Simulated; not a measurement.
System: Cs2SnI6 (Fm-3m).

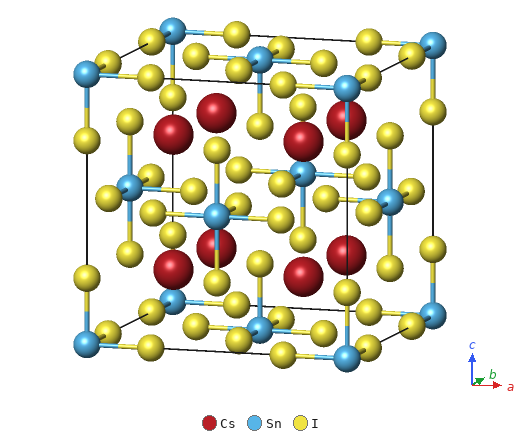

The structure (caesium red, tin blue, iodine yellow). Some periodic images of atoms are drawn too.

```cif
data_structure
_symmetry_space_group_name_H-M 'P 1'
_symmetry_Int_Tables_number 1
_cell_length_a 8.2220
_cell_length_b 8.2220
_cell_length_c 8.2220
_cell_angle_alpha 60.000
_cell_angle_beta 60.000
_cell_angle_gamma 60.000
_cell_volume 393.02
loop_
_atom_site_label
_atom_site_type_symbol
_atom_site_fract_x
_atom_site_fract_y
_atom_site_fract_z
_atom_site_occupancy
Cs1 Cs 0.25000 0.25000 0.25000 1
Cs2 Cs 0.75000 0.75000 0.75000 1
Sn3 Sn 0.00000 0.00000 0.00000 1
I4 I 0.75464 0.24536 0.24536 1
I5 I 0.24536 0.75464 0.24536 1
I6 I 0.24536 0.75464 0.75464 1
I7 I 0.75464 0.24536 0.75464 1
I8 I 0.24536 0.24536 0.75464 1
I9 I 0.75464 0.75464 0.24536 1
```

The cell and positions come from the Crystallography Open Database and are kept as given unless a step says otherwise. Spin-orbit coupling is left out unless a run names it. PAW set soft_2, made with PBE.

Gaps computed with an electronic-structure code without a self-energy: PBE 0.16 eV, PBE+SOC 0.10 eV, HSE06 0.92 eV and DDH-PBE0 1.30 eV.

**Question.** What gap should G0W0 on PBE give (2×2×2 mesh, 1029 empty bands, screening to 110 eV, default PAW files)?

About 0.96 eV: on its mesh the run moves the gap from 0.14 eV by +0.81 eV. Among the scalar-relativistic levels given, HSE06 is nearest (−0.04 eV). Spin-orbit coupling is not in that value; its −0.06 eV at the PBE level would bring it to about 0.89 eV. Bands and cutoff are finite, so the gap is not at the basis limit. The miss can reach some tenths of an eV and take either sign; the mesh is an error of its own. The 2×2×2 mesh is coarse for this cell (its supercell is 16 Å along the shortest edge). The RPA ε∞ on it, from the PBE start, is 11.53; such meshes misread the long-range screening, most where the gap is narrow. The many-body steps are scalar-relativistic: spin-orbit coupling is not in them. The program marks a band-edge row as in doubt, so the gap is less sure than its digits.

Measured cost of this study's runs, whether or not they are used above (Cs2SnI6, 9 atoms, cutoff 420 eV), all on 1 × NVIDIA H100 80GB HBM3 (shared by up to 3 runs) with 3 threads of AMD EPYC 7R13 (Zen 3), shared host:

| run | level | k-mesh | empty bands | screening cutoff | frequencies | wall time |
| --- | --- | --- | --- | --- | --- | --- |
| SCF and bands | PBE | 4×4×4 | – | – | – | 5.9 s |
| G0W0 | PBE | 2×2×2 | 1029 | 110 eV | contour deformation | 10 s |
| SCF and bands | HSE06 | 2×2×2 | – | – | – | 17 s |
| SCF and bands | PBE, spin-orbit | 4×4×4 | – | – | – | 8.7 s |
| SCF and bands | dielectric-dependent PBE0 | 2×2×2 | – | – | – | 51 s |

[Paths, hosts, dates, memory and timing lines, banners, echoed tables and standing remarks are left out of the program output.]

[Logs are printed without paths, hosts, clocks, repeated set-up lines and the standing remarks that a program may print on its own settings, such as how far it seeks lower states.]

[Runs of the session that timed out or met a known fault of the program may be left out.]

[Cells called generated may have been cut or substituted from an entry of the Crystallography Open Database or the Materials Project.]

[Hosts, paths, dates, database ids (printed as entryN), source tags and the programs' standing remarks are cut or masked in the printed files.]
